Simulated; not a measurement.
**Geometry relaxation of Ta$_{12}$Si (part 1 of 3)**

The run: geometry relaxation of Ta$_{12}$Si (slab, 13 atoms in the cell). Method and program: DFT LDA, scalar-relativistic, plane waves, PAW, PAW set soft_1, no spin polarisation.

The structure derives from an entry of the Crystallography Open Database. The input holds or restrains some coordinates. Forces given for the steps count only the free coordinates.

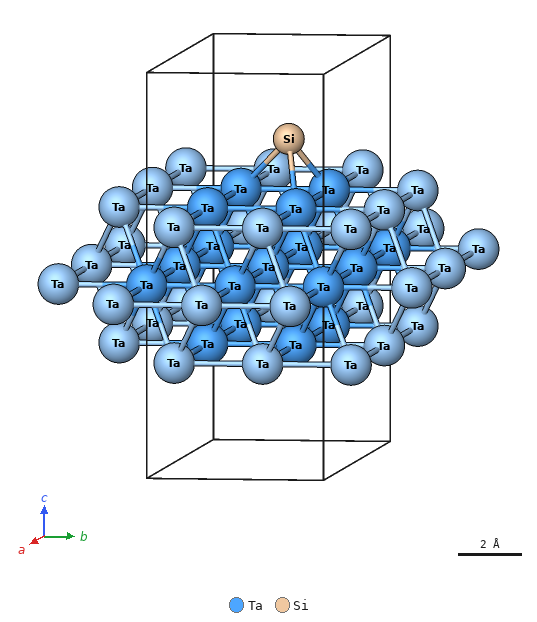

Figure 1. The starting structure (ball-and-stick view of the cell of the calculation, with the vacuum cut short, seen slightly off an axis; neighbours outside the cell are drawn fainter). An atom can appear more than once, as a periodic image.

**Input**
```yaml
crystal:
  lattice:
    - [5.634101669, 0.0, 0.0]
    - [-1.8780338897, 5.3118819947, 0.0]
    - [0.0, 0.0, 19.9444203651]
  atoms:
    - { symbol: Ta, position: [0.25, 0.25, 0.2005573452] }
    - { symbol: Ta, position: [0.25, 0.75, 0.2005573452] }
    - { symbol: Ta, position: [0.75, 0.25, 0.2005573452] }
    - { symbol: Ta, position: [0.75, 0.75, 0.2005573452] }
    - { symbol: Ta, position: [0.0, 0.0, 0.3119800438] }
    - { symbol: Ta, position: [0.0, 0.5, 0.3119800438] }
    - { symbol: Ta, position: [0.5, 0.0, 0.3119800438] }
    - { symbol: Ta, position: [0.5, 0.5, 0.3119800438] }
    - { symbol: Ta, position: [0.25, 0.25, 0.4233976325] }
    - { symbol: Ta, position: [0.25, 0.75, 0.4233976325] }
    - { symbol: Ta, position: [0.75, 0.25, 0.4233976325] }
    - { symbol: Ta, position: [0.75, 0.75, 0.4233976325] }
    - { symbol: Si, position: [0.4166666667, 0.5833333333, 0.5166567981] }
basis:
  ecutwfc: 420
kpoints:
  mp_grid: { grid: [5, 5, 1] }
hamiltonian:
  xc: lda
  pseudopotentials: { kind: paw, paw: { folder: soft_1 } }
scf:
  occupations: { method: gaussian, width: 0.1 }
output:
  forces: true
  eigenvalues: true
  write_density: true
  write_potential: true
  elf: true
  volumetric_format: npy
relax:
  adjacent_minimum: "off"
  f_tol: 0.025
  max_steps: 30
  constraints: [{ sites: [0, 1, 2, 3, 4, 5, 6, 7] }, { sites: [12], fix: xy }]
efield:
  axis: 3
  dipole_correction: true
  ramp_width: 0.04
```

Launch command:
```bash
dft run input.yaml --threads 4 --pin off --max-ram 12288MiB --backend cpu --events-out ev --progress --plain --runs-dir out
```

**What the program printed**
```
Warning: [file] the record states the generating functional pbe (its physics header spells it `PBE`), which answers neither for hamiltonian.xc's functional nor for the lda family's — results may be inconsistent (PPs are generated against a specific XC)
Warning: [file] the record states the generating functional pbe (its physics header spells it `PBE`), which answers neither for hamiltonian.xc's functional nor for the lda family's — results may be inconsistent (PPs are generated against a specific XC)
Engine: dft, aarch64-unknown-linux-gnu
Pseudopotentials: kind: paw
Pseudopotential: Ta, paw, valence charge 13, recommended cutoff 420 eV (normal), [file]
Pseudopotential: Si, paw, valence charge 4, recommended cutoff 420 eV (normal), [file]
Functional definition: SPW92
  exchange = slater_x
  correlation = pw_c
Crystal: 13 atoms, lattice volume = 596.890 Å³
Basis set: ecut = 420 eV, 11703 PW (Γ)
Bands: 96, of which v1, the nominal top of the filled ones, is band 80 counted from 1 (79 counted from 0)
Symmetry: 2 space group operations
Space group: Cm (ITA 8), of the structure as read, at distance tolerance 8.4e-5 Å
k-points: 9 of 25 (time reversal used)
Non-local potential: Ta, projectors of the file, l = 0: 3, l = 1: 2, l = 2: 2, l = 3: 1
Non-local potential: Si, projectors of the file, l = 0: 2, l = 1: 2, l = 2: 1
PAW form: soft (Blöchl's): semilocal exchange-correlation on the pseudo side does not see the compensation charge
PAW frozen core: Ta, regenerated for the run's functional, and the local potential with it (the file was generated under x = pbe(κ = 0.804, μ = 0.2195149727645171), c = pbe(β = 0.06672455060314922))
PAW frozen core: Si, regenerated for the run's functional, and the local potential with it (the file was generated under x = pbe(κ = 0.804, μ = 0.2195149727645171), c = pbe(β = 0.06672455060314922))
PAW one-centre angular grid: Ta, 590 points (default); XC on 64 Gauss nodes
PAW one-centre angular grid: Si, 110 points (default); XC on 64 Gauss nodes
Initial density: superposition of atomic densities (neutral atoms: chi_scale 0, normalization atom)
Initial wavefunctions: pseudopotential atomic-orbital guess
Functional: x = slater, c = lda
SCF iter   1: F=—  HF=-116809.446410 eV  |F-HF|=—  |Δ(HF+E_count)|=         —  Δρ=4.10e-2  dr2=9.97e1  ethr=3.10e-3  p=-0.000 e·Å  D=-1.84e-7 V/Å  ΔV_dip=0.00 eV  dr2_dipole=8.87e-1  V_vac-E_F(+/−)=7.91/7.91 eV  ⟨swp⟩=9.3  Hψ=4462  notcnv=0
efield: sawtooth ramp at fractional position 0.8386 (placed from the atoms, in the widest stretch of the axis that holds none; the zero of the levels goes with the place), width 0.0400; the density the first Hamiltonian is built on has a dipole p = -0.000 e·Å; the dipole correction subtracts the counter field D = -1.84e-7 V/Å, which shifts the + side's vacuum level by +0.00 eV against the − side's; the planar-averaged density in the ramp window peaks in size at 1.4e-6 e/Å³
preconditioner: auto → LDOS  [metal: Δε(μ)=0.023 eV  Ē_g=4.388 eV  σ=0.100 eV  W_gap=0.13  n_scr=92 (ndim 8)  ℏωp=12.2 eV  f_vac=0.521  D(μ)=14.57/eV (n_scr^D=88)  β→1.0]
SCF iter   2: F=—  HF=-116801.489333 eV  |F-HF|=—  |Δ(HF+E_count)|=    7.96e0  Δρ=2.83e-2  dr2=2.40e1  ethr=3.10e-3  p=-0.063 e·Å  D=-1.91e-2 V/Å  ΔV_dip=0.38 eV  dr2_dipole=1.57e-1  V_vac-E_F(+/−)=4.97/4.59 eV  ⟨swp⟩=4.3  Hψ=2046  notcnv=0  defer=65
SCF iter   3: F=—  HF=-116799.238201 eV  |F-HF|=—  |Δ(HF+E_count)|=    2.25e0  Δρ=6.41e-3  dr2=2.05e0  ethr=3.10e-3  p=-0.036 e·Å  D=-1.09e-2 V/Å  ΔV_dip=0.22 eV  dr2_dipole=1.24e-1  V_vac-E_F(+/−)=5.71/5.49 eV  ⟨swp⟩=3.8  Hψ=1775  notcnv=0  defer=56
SCF iter   4: F=—  HF=-116799.042180 eV  |F-HF|=—  |Δ(HF+E_count)|=   1.96e-1  Δρ=1.84e-3  dr2=9.82e-2  ethr=1.28e-3  p=-0.030 e·Å  D=-9.14e-3 V/Å  ΔV_dip=0.18 eV  dr2_dipole=1.42e-2  V_vac-E_F(+/−)=5.32/5.14 eV  ⟨swp⟩=2.1  Hψ=1094  notcnv=0  defer=56
SCF iter   5: F=—  HF=-116799.030698 eV  |F-HF|=—  |Δ(HF+E_count)|=   1.15e-2  Δρ=9.91e-4  dr2=1.22e-2  ethr=6.14e-5  p=-0.019 e·Å  D=-5.87e-3 V/Å  ΔV_dip=0.12 eV  dr2_dipole=2.51e-6  V_vac-E_F(+/−)=5.12/5.01 eV  ⟨swp⟩=2.7  Hψ=1323  notcnv=0  defer=56
SCF iter   6: F=—  HF=-116799.029799 eV  |F-HF|=—  |Δ(HF+E_count)|=   8.99e-4  Δρ=3.66e-4  dr2=1.63e-3  ethr=7.61e-6  p=-0.016 e·Å  D=-4.85e-3 V/Å  ΔV_dip=0.10 eV  dr2_dipole=4.29e-5  V_vac-E_F(+/−)=5.11/5.01 eV  ⟨swp⟩=2.7  Hψ=1437  notcnv=0  defer=57
SCF iter   7: F=—  HF=-116799.029814 eV  |F-HF|=—  |Δ(HF+E_count)|=   1.47e-5  Δρ=1.74e-4  dr2=3.38e-4  ethr=1.02e-6  p=-0.014 e·Å  D=-4.10e-3 V/Å  ΔV_dip=0.08 eV  dr2_dipole=6.59e-6  V_vac-E_F(+/−)=5.09/5.01 eV  ⟨swp⟩=2.1  Hψ=1127  notcnv=0  defer=57
SCF iter   8: F=—  HF=-116799.029836 eV  |F-HF|=—  |Δ(HF+E_count)|=   2.25e-5  Δρ=7.27e-5  dr2=3.74e-5  ethr=2.11e-7  p=-0.012 e·Å  D=-3.58e-3 V/Å  ΔV_dip=0.07 eV  dr2_dipole=5.89e-6  V_vac-E_F(+/−)=5.08/5.01 eV  ⟨swp⟩=2.3  Hψ=1307  notcnv=0  defer=57
SCF iter   9: F=-116799.029850 eV  HF=-116799.029848 eV  |F-HF|=2.48e-6  |Δ(HF+E_count)|=   1.13e-5  Δρ=2.83e-5  dr2=3.79e-6  ethr=9.77e-9  p=-0.011 e·Å  D=-3.45e-3 V/Å  ΔV_dip=0.07 eV  dr2_dipole=3.01e-7  V_vac-E_F(+/−)=5.08/5.01 eV  ⟨swp⟩=29.1  Hψ=9911  notcnv=0
SCF 1 converged in 9 iterations: F = -116799.029850 eV  dr2 = 3.79e-6
  greatest PAW one-centre occupation: 0.999 electrons in one spin orbital (limit 2), on the Ta atom at site 7 (counted from 0), in its partial waves of l = 0
relax step   1: F+E_penalty+E_count = -116799.02985006 eV  Δ(F+E_penalty+E_count) = +0.000e0 eV  max|allowed force component| = 5.831e-1 eV/Å  Δτ_max = 0.0000 Å  (9 SCF iters, dr2 threshold 1.56e-5 eV, accepted)
Initial density: handed on by an earlier stage of this run
Initial wavefunctions: those handed on with the density
iter 1 solved again at ethr=5.09e-4 eV; its pass at ethr=3.10e-3 eV (dr2=8.15e-1 eV) is discarded
SCF iter   1: F=—  HF=-116799.275600 eV  |F-HF|=—  |Δ(HF+E_count)|=         —  Δρ=6.83e-3  dr2=9.27e-1  ethr=5.09e-4  p=-0.011 e·Å  D=-3.45e-3 V/Å  ΔV_dip=0.07 eV  dr2_dipole=1.14e-1  V_vac-E_F(+/−)=5.08/5.01 eV  ⟨swp⟩=1.8  Hψ=2734  notcnv=0  defer=68
efield: sawtooth ramp at fractional position 0.8386 (handed on by an earlier solve), width 0.0400; the density the first Hamiltonian is built on has a dipole p = -0.011 e·Å; the dipole correction subtracts the counter field D = -3.45e-3 V/Å, which shifts the + side's vacuum level by +0.07 eV against the − side's; the planar-averaged density in the ramp window peaks in size at 6.6e-6 e/Å³
eigensolver tolerance schedule calibrated: the retry pair's looser diagonalisation under-reported the residual by θ = 0.12 (0.15/decade); ethr = c·dr2/N_el runs at the constant in force after the calibration composes with the one it found (an armed cap, an earlier calibration), c = 4.2e-2
preconditioner: auto → LDOS  [metal: Δε(μ)=0.010 eV  Ē_g=3.762 eV  σ=0.100 eV  W_gap=0.06  n_scr=92 (ndim 8)  ℏωp=12.2 eV  f_vac=0.527  D(μ)=16.55/eV (n_scr^D=102)  β→1.0]
SCF iter   2: F=—  HF=-116799.201621 eV  |F-HF|=—  |Δ(HF+E_count)|=   7.40e-2  Δρ=3.62e-3  dr2=2.00e-1  ethr=2.43e-4  p=-0.019 e·Å  D=-5.91e-3 V/Å  ΔV_dip=0.12 eV  dr2_dipole=1.41e-3  V_vac-E_F(+/−)=5.14/5.02 eV  ⟨swp⟩=3.0  Hψ=1672  notcnv=0  defer=68
SCF iter   3: F=—  HF=-116799.169220 eV  |F-HF|=—  |Δ(HF+E_count)|=   3.24e-2  Δρ=1.36e-3  dr2=4.45e-2  ethr=5.26e-5  p=-0.015 e·Å  D=-4.70e-3 V/Å  ΔV_dip=0.09 eV  dr2_dipole=5.62e-3  V_vac-E_F(+/−)=5.10/5.01 eV  ⟨swp⟩=3.0  Hψ=1576  notcnv=0  defer=68
SCF iter   4: F=—  HF=-116799.162666 eV  |F-HF|=—  |Δ(HF+E_count)|=   6.55e-3  Δρ=4.22e-4  dr2=5.54e-3  ethr=1.17e-5  p=-0.018 e·Å  D=-5.49e-3 V/Å  ΔV_dip=0.11 eV  dr2_dipole=1.16e-3  V_vac-E_F(+/−)=5.11/5.00 eV  ⟨swp⟩=2.3  Hψ=1401  notcnv=0  defer=68
SCF iter   5: F=—  HF=-116799.162166 eV  |F-HF|=—  |Δ(HF+E_count)|=   5.00e-4  Δρ=1.21e-4  dr2=2.47e-4  ethr=1.45e-6  p=-0.018 e·Å  D=-5.55e-3 V/Å  ΔV_dip=0.11 eV  dr2_dipole=7.41e-5  V_vac-E_F(+/−)=5.11/5.00 eV  ⟨swp⟩=2.2  Hψ=1408  notcnv=0  defer=68
SCF iter   6: F=-116799.162155 eV  HF=-116799.162163 eV  |F-HF|=8.14e-6  |Δ(HF+E_count)|=   2.53e-6  Δρ=4.25e-5  dr2=1.84e-5  ethr=5.58e-9  p=-0.019 e·Å  D=-5.63e-3 V/Å  ΔV_dip=0.11 eV  dr2_dipole=2.23e-6  V_vac-E_F(+/−)=5.11/5.00 eV  ⟨swp⟩=25.0  Hψ=10318  notcnv=0
SCF 2 converged in 6 iterations: F = -116799.162155 eV  dr2 = 1.84e-5
relax step   2: F+E_penalty+E_count = -116799.16215485 eV  Δ(F+E_penalty+E_count) = -1.323e-1 eV  max|allowed force component| = 1.488e-1 eV/Å  Δτ_max = 0.1972 Å  (6 SCF iters, dr2 threshold 2.12e-5 eV, accepted)
SCF iter   1: F=—  HF=-116799.179804 eV  |F-HF|=—  |Δ(HF+E_count)|=         —  Δρ=2.13e-3  dr2=5.75e-2  ethr=7.36e-4  p=-0.019 e·Å  D=-5.63e-3 V/Å  ΔV_dip=0.11 eV  dr2_dipole=2.73e-4  V_vac-E_F(+/−)=5.12/5.01 eV  ⟨swp⟩=4.0  Hψ=1596  notcnv=0  defer=62
efield: sawtooth ramp at fractional position 0.8386 (handed on by an earlier solve), width 0.0400; the density the first Hamiltonian is built on has a dipole p = -0.019 e·Å; the dipole correction subtracts the counter field D = -5.63e-3 V/Å, which shifts the + side's vacuum level by +0.11 eV against the − side's; the planar-averaged density in the ramp window peaks in size at 6.6e-6 e/Å³
preconditioner: auto → LDOS  [metal: Δε(μ)=0.007 eV  Ē_g=3.776 eV  σ=0.100 eV  W_gap=0.04  n_scr=92 (ndim 8)  ℏωp=12.2 eV  f_vac=0.529  D(μ)=17.86/eV (n_scr^D=118)  β→1.0]
SCF iter   2: F=—  HF=-116799.172730 eV  |F-HF|=—  |Δ(HF+E_count)|=   7.07e-3  Δρ=1.02e-3  dr2=1.14e-2  ethr=3.59e-5  p=-0.015 e·Å  D=-4.54e-3 V/Å  ΔV_dip=0.09 eV  dr2_dipole=1.46e-4  V_vac-E_F(+/−)=5.10/5.01 eV  ⟨swp⟩=2.2  Hψ=1615  notcnv=0  defer=62
SCF iter   3: F=—  HF=-116799.170828 eV  |F-HF|=—  |Δ(HF+E_count)|=   1.90e-3  Δρ=4.42e-4  dr2=4.44e-3  ethr=7.13e-6  p=-0.016 e·Å  D=-4.94e-3 V/Å  ΔV_dip=0.10 eV  dr2_dipole=3.34e-5  V_vac-E_F(+/−)=5.11/5.01 eV  ⟨swp⟩=3.0  Hψ=1518  notcnv=0  defer=62
SCF iter   4: F=—  HF=-116799.170246 eV  |F-HF|=—  |Δ(HF+E_count)|=   5.81e-4  Δρ=1.80e-4  dr2=5.53e-4  ethr=2.78e-6  p=-0.016 e·Å  D=-4.80e-3 V/Å  ΔV_dip=0.10 eV  dr2_dipole=7.58e-6  V_vac-E_F(+/−)=5.11/5.01 eV  ⟨swp⟩=2.0  Hψ=1082  notcnv=0  defer=62
SCF iter   5: F=—  HF=-116799.170426 eV  |F-HF|=—  |Δ(HF+E_count)|=   1.80e-4  Δρ=5.76e-5  dr2=5.81e-5  ethr=3.46e-7  p=-0.016 e·Å  D=-4.77e-3 V/Å  ΔV_dip=0.10 eV  dr2_dipole=3.78e-7  V_vac-E_F(+/−)=5.11/5.01 eV  ⟨swp⟩=2.0  Hψ=1165  notcnv=0  defer=62
SCF iter   6: F=—  HF=-116799.170423 eV  |F-HF|=—  |Δ(HF+E_count)|=   3.77e-6  Δρ=1.79e-5  dr2=4.43e-6  ethr=3.63e-8  p=-0.016 e·Å  D=-4.78e-3 V/Å  ΔV_dip=0.10 eV  dr2_dipole=5.33e-10  V_vac-E_F(+/−)=5.11/5.01 eV  ⟨swp⟩=2.0  Hψ=1123  notcnv=0  defer=62
SCF iter   7: F=-116799.170423 eV  HF=-116799.170423 eV  |F-HF|=4.42e-8  |Δ(HF+E_count)|=   1.06e-7  Δρ=6.75e-6  dr2=3.33e-7  ethr=8.64e-10  p=-0.016 e·Å  D=-4.78e-3 V/Å  ΔV_dip=0.10 eV  dr2_dipole=3.36e-11  V_vac-E_F(+/−)=5.11/5.01 eV  ⟨swp⟩=23.8  Hψ=8804  notcnv=0
SCF 3 converged in 7 iterations: F = -116799.170423 eV  dr2 = 3.33e-7
relax step   3: F+E_penalty+E_count = -116799.17042267 eV  Δ(F+E_penalty+E_count) = -8.268e-3 eV  max|allowed force component| = 9.598e-2 eV/Å  Δτ_max = 0.0531 Å  (7 SCF iters, dr2 threshold 1.38e-6 eV, accepted)
```

Time and hardware: the LDA relaxation behind this (13 atoms in its input) took 3 min of wall time on 4 threads of Arm Neoverse N1, with a peak memory of 1.5 GiB. The host was shared, so the time is rough. The program was a development build.
